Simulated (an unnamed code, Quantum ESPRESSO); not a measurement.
# N (P6_3/mmc): what a setting does to the phonons

Which settings are enough for the phonons of N (P6_3/mmc)?

Program: Quantum ESPRESSO 7.5. Level of theory: DFT LDA, scalar-relativistic, plane waves, PseudoDojo stringent norm-conserving pseudopotentials. Results are calculated unless marked as measured.

## (1) Set-up

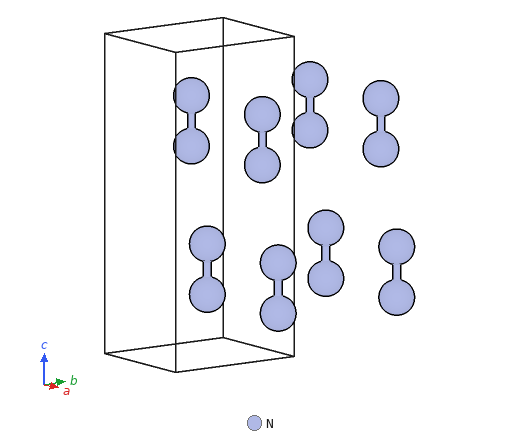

The cell as given, slightly off an axis (nitrogen light blue). 2×2×1 cells are drawn.

Coordinates:

```cif
data_structure
_symmetry_space_group_name_H-M 'P6_3/mmc'
_symmetry_Int_Tables_number 194
_cell_length_a 4.1672
_cell_length_b 4.1672
_cell_length_c 7.0060
_cell_angle_alpha 90.000
_cell_angle_beta 90.000
_cell_angle_gamma 120.000
_cell_volume 105.37
loop_
_atom_site_label
_atom_site_type_symbol
_atom_site_symmetry_multiplicity
_atom_site_Wyckoff_symbol
_atom_site_fract_x
_atom_site_fract_y
_atom_site_fract_z
_atom_site_occupancy
N1 N 4 f 0.33333 0.66667 0.32893 1
```

## (2) A probe with smearing

Before anything dear is run, a loose run with smearing shows whether this is a metal and how far the cell is from rest.

probe.in reads:

```
&control
   calculation = 'scf'
   prefix = 'x'
   outdir = './tmp'
   pseudo_dir = './pseudo'
   tprnfor = .true.
   tstress = .true.
   verbosity = 'high'
/
&system
   ibrav = 0
   nat = 4
   ntyp = 1
   ecutwfc = 84.0
   occupations = 'smearing'
   smearing = 'gaussian'
   degauss = 0.01
/
&electrons
   conv_thr = 1.0d-07
   mixing_beta = 0.7
   electron_maxstep = 100
/
ATOMIC_SPECIES
 N      14.0070  N.upf
CELL_PARAMETERS angstrom
     4.167232810    0.000000000    0.000000000
    -2.083616410    3.608929480    0.000000000
     0.000000000    0.000000000    7.006003510
ATOMIC_POSITIONS crystal
 N      0.333333330   0.666666670   0.328930040
 N      0.333333330   0.666666670   0.171069960
 N      0.666666670   0.333333330   0.828930040
 N      0.666666670   0.333333330   0.671069960
K_POINTS automatic
 6 6 4 0 0 0
```

The run is started by

```
$ OMP_NUM_THREADS=1 mpirun -n 4 pw.x -nk 4 -in probe.in > probe.out
```

The runs that follow: relaxation; ground state; zone-centre response; modes with the sum rule; response at one wavevector, tr2_ph 1e-08; response at one wavevector, tr2_ph 1e-10; response at one wavevector, tr2_ph 1e-12; response at one wavevector, tr2_ph 1e-14; response at one wavevector, tr2_ph 1e-16; response at one wavevector, tr2_ph 1e-18; response at one wavevector, tr2_ph 1e-20; the series together: tr2_ph; self-consistent run for the response, k mesh 2×2×1; response at one wavevector, k mesh 2×2×1; ground state, k mesh 3×3×2; response at one wavevector, k mesh 3×3×2; ground state, k mesh 4×4×3; response at one wavevector, k mesh 4×4×3; response at one wavevector, k mesh 6×6×4; self-consistent run for the response, k mesh 8×8×5; response at one wavevector, k mesh 8×8×5; self-consistent run for the response, k mesh 10×10×7; response at one wavevector, k mesh 10×10×7; the series together: k divisions; the same in the unnamed code; side by side: QE PseudoDojo stringent and the unnamed code, PseudoDojo. Settings of the main run: cutoff 84 Ry, 6×6×4 k-mesh, fixed occupations, response threshold 1.00e-18, field response on, q point (0, 0, 0).

Q: Predict the highest optical zone-centre mode; shift between the two tightest values of tr2_ph; and largest difference from the unnamed code, PseudoDojo.

With one main axis (hexagonal system), two principal values must be equal and the third, along that axis, is free. The step to the tightest k divisions moves no mode (acoustic ones at Γ apart) by more than 0.05 cm⁻¹, and from k divisions 4 on these modes hold within 1 cm⁻¹ of the tightest run. The step to the tightest tr2_ph moves no mode (acoustic ones at Γ apart) by more than 0.05 cm⁻¹, and from tr2_ph 1e-18 on these modes hold within 1 cm⁻¹ of the tightest run.

| Quantity | Value |
| --- | --- |
| volume per atom | 18.3 Å³ |
| gap on the k-mesh | 6.32 eV |
| highest optical zone-centre mode (no LO-TO term) | 2365 cm⁻¹ |
| lowest optical zone-centre mode | -70.5 cm⁻¹ |
| mean high-frequency dielectric constant | 1.79 |
| imaginary optical modes at the zone centre (no q mesh in this session from this program) | yes |
| shift between the two tightest values of tr2_ph | 0.050 cm⁻¹ |
| shift between the two tightest values of k divisions | 0.040 cm⁻¹ |
| largest difference from the unnamed code, PseudoDojo | 0.24 cm⁻¹ |

At the LDA level the optical modes of N (P6_3/mmc) at the zone centre run from 70i to 2365 cm⁻¹, so the structure is a saddle point, with 2 modes beyond 10i cm⁻¹ there. The lowest mode is imaginary in every run of this series. The lowest mode is imaginary in every run of this series. Of the 9 optical modes, 4 are silent and 5 are Raman active alone. QE PseudoDojo stringent and the unnamed code, PseudoDojo agree to 0.24 cm⁻¹ (0.01 % of the highest mode compared) on all solved modes but the acoustic ones at Γ. These are harmonic frequencies at zero temperature: anharmonic shifts and linewidths and thermal expansion are left out. The structure comes from a database and need not be the phase that is stable at ambient conditions.

Measured cost (LDA, N, 4 atoms), on shared hosts:

| program | run | k-mesh | cutoff | hardware | runs | wall time |
| --- | --- | --- | --- | --- | --- | --- |
| unnamed code | DFPT phonons | 6×6×4 | 1142.9 eV | 4 threads of AMD EPYC 9R45 (Zen 5) | 1 | 11 s |

Each time is that of one step. Some steps read the files of earlier runs, which need not all be listed here.

[Host names and launcher messages were left out of these logs when they were recorded.]

[Logs are printed without paths, hosts, clocks, repeated set-up lines and the standing remarks that a program may print on its own settings, such as how far it seeks lower states.]

[Hosts, paths, dates, database ids (printed as entryN), source tags and the programs' standing remarks are cut or masked in the printed files.]
